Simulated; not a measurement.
# KCdCO3F (P-6m2): G0W0 against the exchange fraction of its start

How do the start's gap and the G0W0 gap of KCdCO3F (P-6m2) follow the exact-exchange fraction?

Program: an electronic-structure code. Level of theory: G0W0 on a series of starts, plane waves, PAW. Results are calculated unless marked as measured.

## Step 1: Set-up

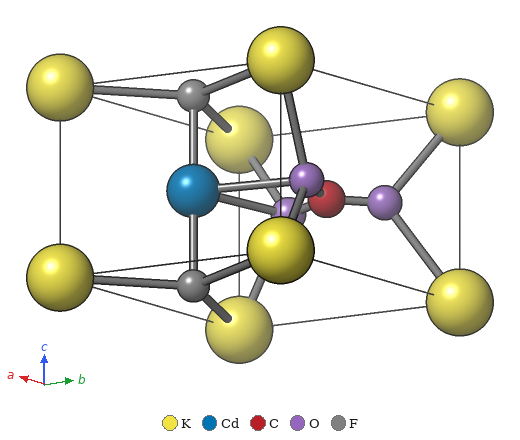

The cell as given, from a free direction (potassium yellow, cadmium blue, carbon red, oxygen purple, fluorine grey). Some periodic images of atoms are drawn too.

Geometry: measured cell, ions relaxed with PBE. The runs that relaxed it are not among those shown.

## Step 2: Start PBE

Now the one-shot GW correction: screening in the RPA, then the self-energy of the levels asked for. This step takes PAW set soft_1 files.

This step: G0W0 on PBE, plane waves, PAW; PAW set soft_1.

input.yaml reads:

```yaml
crystal:
  lattice:
    - [5.1324, 0.0, 0.0]
    - [-2.5662, 4.4447887824, 0.0]
    - [0.0, 0.0, 4.4324]
  atoms:
    - { symbol: K, position: [0.0, 0.0, 0.0] }
    - { symbol: Cd, position: [0.6666666667, 0.3333333333, 0.5] }
    - { symbol: C, position: [0.3333333333, 0.6666666667, 0.5] }
    - { symbol: O, position: [0.1878970915, 0.3757941831, 0.5] }
    - { symbol: O, position: [0.1878970915, 0.8121029085, 0.5] }
    - { symbol: O, position: [0.6242058169, 0.8121029085, 0.5] }
    - { symbol: F, position: [0.6666666667, 0.3333333333, 0.0] }
kpoints:
  mp_grid: { grid: [6, 6, 6] }
hamiltonian:
  xc: pbe
  pseudopotentials: { kind: paw, paw: { folder: soft_1 } }
scf:
  occupations: { method: fixed }
gw:
  n_empty_bands: 421
  ecut_chi: 150.0
  qp_bands: [v2, c2]
  qp_kpoints: band_edges
  screening: { model: contour_deformation }
```

Run with:

```console
$ dft run input.yaml --threads 2 --pin off --max-ram 92160MiB --backend cuda --events-out ev --progress --plain --runs-dir out --devices 1 --max-vram 13GiB
```

Numbers of over 12 decimals in the logs are rounded to 6 here.

Log:

```text
GPUs: using 1 of 1 available (devices: 1).
Engine: dft, x86_64-unknown-linux-gnu
Pseudopotentials: kind: paw
Pseudopotential: K, paw, valence charge 9, recommended cutoff 420 eV (normal), soft_1/K.paw
Pseudopotential: Cd, paw, valence charge 20, recommended cutoff 420 eV (normal), soft_1/Cd.paw
Pseudopotential: C, paw, valence charge 4, recommended cutoff 420 eV (normal), soft_1/C.paw
Pseudopotential: O, paw, valence charge 6, recommended cutoff 420 eV (normal), soft_1/O.paw
Pseudopotential: F, paw, valence charge 7, recommended cutoff 420 eV (normal), soft_1/F.paw
Functional definition: PBE
  parameter kappa = 0.804
  parameter beta = 0.066725
  exchange = pbe_x(kappa = kappa, mu = beta*pi^2/3)
  correlation = pbe_c(beta = beta)
device memory: the entry about to start is reckoned to put 1.4 GiB on a device that reports 53.6 GiB free (of which the cap on the GPU budget leaves the run 13.0 GiB)
GPU FFT provider: cuFFT
GPU libraries: cuBLAS 13.8.2, cuFFT 12.4.0, cuSOLVER 12.3.4
Crystal: 7 atoms, lattice volume = 101.114 Å³
Basis set: ecut = 420 eV, 1977 PW (Γ)
Bands: 36, of which v1, the nominal top of the filled ones, is band 29 counted from 1 (28 counted from 0)
Symmetry: 12 space group operations
Space group: P-6m2 (ITA 187), of the structure as read, at distance tolerance 4.7e-5 Å
k-points: 28 of 216 (time reversal used)
Non-local potential: K, projectors of the file, l = 0: 3, l = 1: 2, l = 2: 2
Non-local potential: Cd, projectors of the file, l = 0: 3, l = 1: 2, l = 2: 2, l = 3: 1
Non-local potential: C, projectors of the file, l = 0: 2, l = 1: 2, l = 2: 1
Non-local potential: O, projectors of the file, l = 0: 2, l = 1: 2, l = 2: 1
Non-local potential: F, projectors of the file, l = 0: 2, l = 1: 2, l = 2: 1
PAW form: soft (Blöchl's): semilocal exchange-correlation on the pseudo side does not see the compensation charge
PAW one-centre angular grid: K, 110 points (default); XC on 64 Gauss nodes
PAW one-centre angular grid: Cd, 590 points (default); XC on 64 Gauss nodes
PAW one-centre angular grid: C, 110 points (default); XC on 64 Gauss nodes
PAW one-centre angular grid: O, 110 points (default); XC on 64 Gauss nodes
PAW one-centre angular grid: F, 110 points (default); XC on 64 Gauss nodes
Initial density: superposition of atomic densities (chi_scale 0.1, normalization cell, long waves kept (reshape's long-wave potential 0.01 eV rms))
Initial wavefunctions: pseudopotential atomic-orbital guess
GPU buffer pool allocated for 38880 grid points (all kernels)
GPU transforms: local potential and band sums: pruned to the plane-wave sphere, on 36×36×30
Functional: x = pbe(κ = 0.804, μ = 0.219515), c = pbe(β = 0.066725)
SCF iter   1: F=—  HF=-12562.628862 eV  |F-HF|=—  |Δ(HF+E_count)|=         —  Δρ=1.64e-1  dr2=2.55e1  ethr=3.10e-3  ⟨swp⟩=4.1  Hψ=3504  notcnv=0  defer=114
preconditioner: auto → Resta (q_TF=auto, 2.487 Å⁻¹)  ε∞=3.7  [insulator: Δε(μ)=0.637 eV  Ē_g=15.600 eV  n_scr=26 (ndim 8)  ℏωp=25.6 eV  f_vac=0.079  ε∞_Penn≈3.7]
SCF iter   2: F=—  HF=-12557.071763 eV  |F-HF|=—  |Δ(HF+E_count)|=    5.56e0  Δρ=8.03e-2  dr2=4.08e0  ethr=3.10e-3  ⟨swp⟩=4.0  Hψ=2621  notcnv=0  defer=117
SCF iter   3: F=—  HF=-12556.120511 eV  |F-HF|=—  |Δ(HF+E_count)|=   9.51e-1  Δρ=2.43e-2  dr2=6.93e-1  ethr=3.10e-3  ⟨swp⟩=2.2  Hψ=2023  notcnv=0  defer=93
SCF iter   4: F=—  HF=-12555.935177 eV  |F-HF|=—  |Δ(HF+E_count)|=   1.85e-1  Δρ=7.42e-3  dr2=9.44e-2  ethr=1.19e-3  ⟨swp⟩=2.0  Hψ=1864  notcnv=0  defer=139
SCF iter   5: F=—  HF=-12555.919315 eV  |F-HF|=—  |Δ(HF+E_count)|=   1.59e-2  Δρ=2.32e-3  dr2=8.61e-3  ethr=1.63e-4  ⟨swp⟩=2.1  Hψ=1563  notcnv=0  defer=140
SCF iter   6: F=—  HF=-12555.922882 eV  |F-HF|=—  |Δ(HF+E_count)|=   3.57e-3  Δρ=1.60e-3  dr2=2.05e-3  ethr=1.49e-5  ⟨swp⟩=2.8  Hψ=1923  notcnv=0  defer=140
[...]
SCF iter  11: F=-12555.923253 eV  HF=-12555.923253 eV  |F-HF|=2.65e-9  |Δ(HF+E_count)|=   3.91e-8  Δρ=3.67e-6  dr2=1.11e-8  ethr=1.72e-10  ⟨swp⟩=11.6  Hψ=4825  notcnv=0
SCF 1 converged in 11 iterations: F = -12555.923253 eV  dr2 = 1.11e-8
[...]
device memory: the entry about to start is reckoned to put 1.4 GiB (of the 1.5 GiB reckoned in all, the device holds 0.1 GiB already) on a device that reports 54.4 GiB free (of which the cap on the GPU budget leaves the run 12.9 GiB)
NSCF: frozen V_eff on 28 k-points, pencils in batches of 32, up to order 144
[...]
device memory: the entry about to start is reckoned to put 4.4 GiB on a device that reports 54.6 GiB free (of which the cap on the GPU budget leaves the run 13.0 GiB)
NSCF: frozen V_eff on 28 k-points
G₀W₀ screening: q 1/28
[... further progress lines ...]
SCF converged after 11 iterations
Free energy (F): -12555.923253 eV
Harris-Foulkes:  -12555.923253 eV  (|F-HF|=2.65e-9)
Internal energy: -12555.923253 eV  (E = F + TS)
E sigma→0 (E₀):  -12555.923253 eV
Fermi energy:    4.969568 eV
--- Per-component energies (eV) ---
  E_band       = -715.240743
  E_kinetic    = 1487.825629
  E_local      = -6573.573989  (includes V_loc(G=0)·N_el)
  E_nonlocal   = 404.219877
  E_hartree    = 2779.029636
  E_xc         = -629.109762
  E_vxc        = -789.785609  (∫ρ·V_xc dr)
  E_paw        = -5677.484195  (= ΣΔE_a)
  E_vpaw       = -801.990092  (= ΣTr[D̂ρ^β])
  E_aug_tail   = 0.003326  (compensation charges beyond the density's cutoff)
  E_ewald      = -4346.833774
  E_smearing   = -0.000000  (= −TS)
  E_closure    = -0.000000  (closes the sum)
  Σ components = -12555.923253   (vs F -12555.923253, Δ=0.00e0)
--- Band table (eV; the first three rows and the last of 28) ---
  k-point 0: bands = [... 25 lower, 3.2311, 3.5447, 3.5447, 4.9646, 6.8032, 10.8451, 11.3061, 13.8581, ... 3 higher]
  k-point 1: bands = [... 25 lower, 3.2036, 3.5613, 3.5613, 4.9657, 7.2197, 10.7089, 11.5014, 13.9305, ... 3 higher]
  k-point 2: bands = [... 25 lower, 3.1325, 3.5938, 3.5938, 4.9681, 8.2606, 10.4141, 11.6100, 14.0680, ... 3 higher]
  k-point 27: bands = [... 25 lower, 3.3977, 3.5725, 3.6552, 4.5261, 10.7431, 11.0632, 11.9604, 12.6008, ... 3 higher]
--- G₀W₀: contour deformation, 7 samples at zero and on the imaginary axis and 3 off it, 216 q-points, 421 empty bands' worth ---
  eigenvalues of the whole cell's RPA ε∞ on this k-mesh (on a slab, of 1 + 4πα/V) = 2.3371, 2.8781, 2.8781; static W/v taken at q = 0 is 0.372939
  bands read: the sum over 450 bands ends inside a degenerate multiplet in 3 slots, whose members it reads at an even weight; the widest, k=0: bands 450 to 451 (counted from 1) at 1/2 each
  gw.qp_kpoints: band_edges: 28 of 28 stored k-points solved, in 1 pass; an edge of the gap read off the rows below is read off those points alone
    ik  band        ε_KS         Σx   Σc(E_QP)       V_xc       Z   E_QP_lin       E_QP  E_QP is
     0    28      3.5447   -25.2188     4.2647   -19.6666  0.7508     2.2231     2.2572  root
     0    29      4.9646   -27.0646     4.5577   -21.3158  0.7524     3.7470     3.7736  root
     0    30      6.8032    -8.7475    -3.7418   -13.3310  0.8435     7.6506     7.6449  root
     0    31     10.8451   -11.2785    -4.3508   -17.3215  0.7859    12.5845    12.5373  root
     1    28      3.5613   -25.2700     4.2600   -19.7213  0.7513     2.2386     2.2726  root
     1    29      4.9657   -27.0679     4.5576   -21.3197  0.7524     3.7486     3.7752  root
     1    30      7.2197    -9.3903    -3.6895   -13.9724  0.8388     8.1191     8.1123  root
     1    31     10.7089   -10.9280    -4.2949   -16.8720  0.7907    12.4003    12.3580  root
     2    28      3.5938   -25.3626     4.2511   -19.8191  0.7522     2.2678     2.3014  root
     2    29      4.9681   -27.0741     4.5575   -21.3267  0.7525     3.7517     3.7782  root
     2    30      8.2606   -10.9912    -3.6413   -15.6653  0.8266     9.3043     9.2934  root
     2    31     10.4141   -10.1561    -4.2070   -15.9032  0.8003    11.9871    11.9542  root
     3    28      3.6097   -25.4051     4.2470   -19.8633  0.7526     2.2814     2.3149  root
     3    29      4.9696   -27.0769     4.5575   -21.3294  0.7525     3.7531     3.7796  root
[...]
26    31     10.9789   -11.4185    -4.2028   -17.3200  0.7853    12.7264    12.6776  root
    27    28      3.6552   -31.3731     4.7883   -25.2978  0.7627     2.3325     2.3682  root
    27    29      4.5261   -26.8518     4.4911   -21.1014  0.7530     3.2334     3.2669  root
    27    30     10.7431   -13.0234    -4.2240   -18.6644  0.7833    12.2017    12.1601  root
    27    31     11.0632   -11.9060    -4.2916   -17.9440  0.7792    12.8645    12.8096  root
```

The job ended after 2 min (1 × NVIDIA H100 80GB HBM3 (shared by 6 runs) with 2 threads of AMD EPYC 7R13 (Zen 3), shared host; peak memory 2.7 GiB).

This step gave:

- bands summed: 450
- RPA ε∞ on this mesh (eigenvalues): 2.337, 2.878, 2.878
- plane waves in the screening matrix: 405
- q-points in the mesh: 216
- G0W0 gap on the mesh: 3.865 eV
- k of the valence top: 0, 0, -0.5
- k of the conduction bottom: 0, 0, 0
- starting gap on the mesh: 1.834 eV
- Z at the valence top: 0.7525
- Z at the conduction bottom: 0.8435
- least direct G0W0 gap on the computed points: 3.871 eV

The gap on the mesh goes from 1.83 eV to 3.87 eV, a correction of +2.03 eV. Between the two edge states, bare exchange in place of the xc potential would open the gap by 10.33 eV, and correlation takes back 8.30 eV.

## Step 3: Start PBE with 5 % screened exact exchange

The share of exact exchange in the start is moved, to follow start and result together. These starts are built on PBE, whatever the semilocal base run was.

This step: G0W0 on PBE with a share 0.05 of screened exact exchange (omega 0.2078 1/A), plane waves, PAW; PAW set soft_1.

input.yaml: that of step 2 with these lines changed.

```diff
@@ -16,3 +16,6 @@
 hamiltonian:
-  xc: pbe
+  xc:
+    exchange: pbe
+    correlation: pbe
+    exx: { coeff: 0.05, omega: 0.2078 }
   pseudopotentials: { kind: paw, paw: { folder: soft_1 } }
```

Log:

```text
GPUs: using 1 of 1 available (devices: 1).
[...]
davidson cushion auto → on  (no smearing: the cushion is to keep the highest requested band from converging to the state above it; pin scf.eigensolver.cushion to override)
[...]
GPU FFT provider: cuFFT
GPU libraries: cuBLAS 13.8.2, cuFFT 12.4.0, cuSOLVER 12.3.4
Crystal: 7 atoms, lattice volume = 101.114 Å³
Basis set: ecut = 420 eV, 1977 PW (Γ)
Bands: 36, of which v1, the nominal top of the filled ones, is band 29 counted from 1 (28 counted from 0)
Symmetry: 12 space group operations
[...]
k-points: 28 of 216 (time reversal used)
[...]
GPU buffer pool allocated for 38880 grid points (all kernels)
[...]
SCF iter   1: F=—  HF=-12562.560952 eV  |F-HF|=—  |Δ(HF+E_count)|=         —  Δρ=1.64e-1  dr2=2.54e1  ethr=1.00e-1  ⟨swp⟩=7.2  Hψ=3593  notcnv=0
[...]
0    28      3.3090   -25.2241     4.1243   -19.9107  0.7619     2.0951     2.1199  root
     0    29      4.7227   -27.0755     4.4263   -21.5642  0.7632     3.6187     3.6377  root
     0    30      6.9052    -8.6045    -3.7106   -13.1425  0.8507     7.7375     7.7326  root
     0    31     10.9988   -11.1513    -4.2563   -17.0517  0.7963    12.6802    12.6429  root
     1    28      3.3256   -25.2728     4.1195   -19.9633  0.7623     2.1109     2.1357  root
     1    29      4.7238   -27.0788     4.4262   -21.5680  0.7632     3.6203     3.6393  root
     1    30      7.3223    -9.2081    -3.6647   -13.7511  0.8464     8.2064     8.2005  root
     1    31     10.8581   -10.7981    -4.2040   -16.6023  0.8007    12.4916    12.4583  root
[...]
27    28      3.3942   -31.3171     4.6431   -25.5014  0.7733     2.1982     2.2217  root
    27    29      4.2802   -26.8781     4.3591   -21.3638  0.7641     3.1012     3.1249  root
    27    30     10.8996   -12.8348    -4.1486   -18.3718  0.7953    12.3224    12.2879  root
    27    31     11.2209   -11.7814    -4.1818   -17.6621  0.7901    12.9629    12.9198  root
[key lines of the parts left out:]
Free energy (F): -12556.645067 eV
Fermi energy:    4.727643 eV
```

The job ended after 2.6 min (1 × NVIDIA H100 80GB HBM3 (shared by 6 runs) with 2 threads; peak memory 3.4 GiB).

Numbers from this step:

- bands summed: 450
- RPA ε∞ on this mesh (eigenvalues): 2.265, 2.756, 2.756
- plane waves in the screening matrix: 405
- q-points in the mesh: 216
- G0W0 gap on the mesh: 4.089 eV
- k of the valence top: 0, 0, -0.5
- k of the conduction bottom: 0, 0, 0
- starting gap on the mesh: 2.178 eV
- Z at the valence top: 0.7632
- Z at the conduction bottom: 0.8507
- least direct G0W0 gap on the computed points: 4.095 eV

Against the run with 6×6×6 mesh, 421 empty bands, screening to 150 eV, PAW set soft_1 files on PBE, the gap moves by +0.22 eV, while the start moved by +0.34 eV.

## Step 4: Start PBE with 15 % screened exact exchange

This step: G0W0 on PBE with a share 0.15 of screened exact exchange (omega 0.2078 1/A), plane waves, PAW; PAW set soft_1.

input.yaml: that of step 3 with these lines changed.

```diff
@@ -19,3 +19,3 @@
     correlation: pbe
-    exx: { coeff: 0.05, omega: 0.2078 }
+    exx: { coeff: 0.15, omega: 0.2078 }
   pseudopotentials: { kind: paw, paw: { folder: soft_1 } }
```

Log:

```text
GPUs: using 1 of 1 available (devices: 1).
[...]
GPU FFT provider: cuFFT
GPU libraries: cuBLAS 13.8.2, cuFFT 12.4.0, cuSOLVER 12.3.4
Crystal: 7 atoms, lattice volume = 101.114 Å³
Basis set: ecut = 420 eV, 1977 PW (Γ)
Bands: 36, of which v1, the nominal top of the filled ones, is band 29 counted from 1 (28 counted from 0)
Symmetry: 12 space group operations
[...]
k-points: 28 of 216 (time reversal used)
[...]
1    30      7.5403    -8.8642    -3.6043   -13.2993  0.8600     8.3754     8.3711  root
     1    31     11.1590   -10.5467    -4.0390   -16.0668  0.8188    12.6617    12.6401  root
[...]
27    28      2.8606   -28.2338     4.1043   -23.1929  0.7876     1.9129     1.9240  root
    27    29      3.7771   -26.9294     4.1181   -21.9015  0.7838     2.8563     2.8674  root
    27    30     11.2172   -12.4665    -4.0075   -17.7792  0.8159    12.5449    12.5223  root
    27    31     11.5363   -11.5290    -3.9818   -17.0887  0.8089    13.1405    13.1142  root
[key lines of the parts left out:]
Free energy (F): -12558.143351 eV
Fermi energy:    4.232191 eV
```

The job ended after 2.9 min (1 × NVIDIA H100 80GB HBM3 (shared by 6 runs) with 2 threads; peak memory 3.4 GiB; 4 min of CPU time).

Numbers from this step:

- bands summed: 450
- RPA ε∞ on this mesh (eigenvalues): 2.142, 2.554, 2.554
- plane waves in the screening matrix: 405
- G0W0 gap on the mesh: 4.510 eV
- k of the valence top: 0, 0, -0.5
- k of the conduction bottom: 0, 0, 0
- starting gap on the mesh: 2.890 eV
- least direct G0W0 gap on the computed points: 4.516 eV

Against the run with 6×6×6 mesh, 421 empty bands, screening to 150 eV, PAW set soft_1 files on PBE with 5 % screened exact exchange, the gap moves by +0.42 eV, while the start moved by +0.71 eV.

## Step 5: Start PBE with 20 % screened exact exchange

This step: G0W0 on PBE with a share 0.2 of screened exact exchange (omega 0.2078 1/A), plane waves, PAW; PAW set soft_1.

input.yaml: that of step 4 with these lines changed.

```diff
@@ -19,3 +19,3 @@
     correlation: pbe
-    exx: { coeff: 0.15, omega: 0.2078 }
+    exx: { coeff: 0.2, omega: 0.2078 }
   pseudopotentials: { kind: paw, paw: { folder: soft_1 } }
```

Log:

```text
GPUs: using 1 of 1 available (devices: 1).
[...]
GPU FFT provider: cuFFT
GPU libraries: cuBLAS 13.8.2, cuFFT 12.4.0, cuSOLVER 12.3.4
Crystal: 7 atoms, lattice volume = 101.114 Å³
Basis set: ecut = 420 eV, 1977 PW (Γ)
Bands: 36, of which v1, the nominal top of the filled ones, is band 29 counted from 1 (28 counted from 0)
Symmetry: 12 space group operations
[...]
k-points: 28 of 216 (time reversal used)
[...]
1    30      7.6550    -8.7012    -3.5700   -13.0696  0.8661     8.4570     8.4534  root
     1    31     11.3106   -10.4254    -3.9632   -15.8014  0.8266    12.7405    12.7234  root
[...]
27    28      2.6180   -25.2674     3.7129   -20.7140  0.7920     1.7693     1.7775  root
    27    29      3.5203   -26.9543     4.0071   -22.1765  0.7926     2.7425     2.7495  root
    27    30     11.3782   -12.2871    -3.9412   -17.4804  0.8250    12.6483    12.6303  root
    27    31     11.6939   -11.4002    -3.8891   -16.7964  0.8177    13.2223    13.2009  root
[key lines of the parts left out:]
Free energy (F): -12558.918824 eV
Fermi energy:    3.978889 eV
```

Run time: 3 min. Hardware: 1 × NVIDIA H100 80GB HBM3 (shared by 6 runs) with 2 threads; peak memory 3.4 GiB.

Numbers from this step:

| Quantity | Value |
| --- | --- |
| bands summed | 450 |
| RPA ε∞ on this mesh (eigenvalues) | 2.089, 2.469, 2.469 |
| plane waves in the screening matrix | 405 |
| G0W0 gap on the mesh | 4.708 eV |
| k of the valence top | 0, 0, -0.5 |
| k of the conduction bottom | 0, 0, 0 |
| starting gap on the mesh | 3.258 eV |
| least direct G0W0 gap on the computed points | 4.715 eV |

Against the run with 6×6×6 mesh, 421 empty bands, screening to 150 eV, PAW set soft_1 files on PBE with 15 % screened exact exchange, the gap moves by +0.20 eV, while the start moved by +0.37 eV.

(Part 1 of 2 ends here.)

[Paths, hosts, dates, memory and timing lines, banners, echoed tables and standing remarks are left out of the program output.]

[Logs are printed without paths, hosts, clocks, repeated set-up lines and the standing remarks that a program may print on its own settings, such as how far it seeks lower states.]

[Runs of the session that timed out or met a known fault of the program may be left out.]

[Cells called generated may have been cut or substituted from an entry of the Crystallography Open Database or the Materials Project.]

[Hosts, paths, dates, database ids (printed as entryN), source tags and the programs' standing remarks are cut or masked in the printed files.]
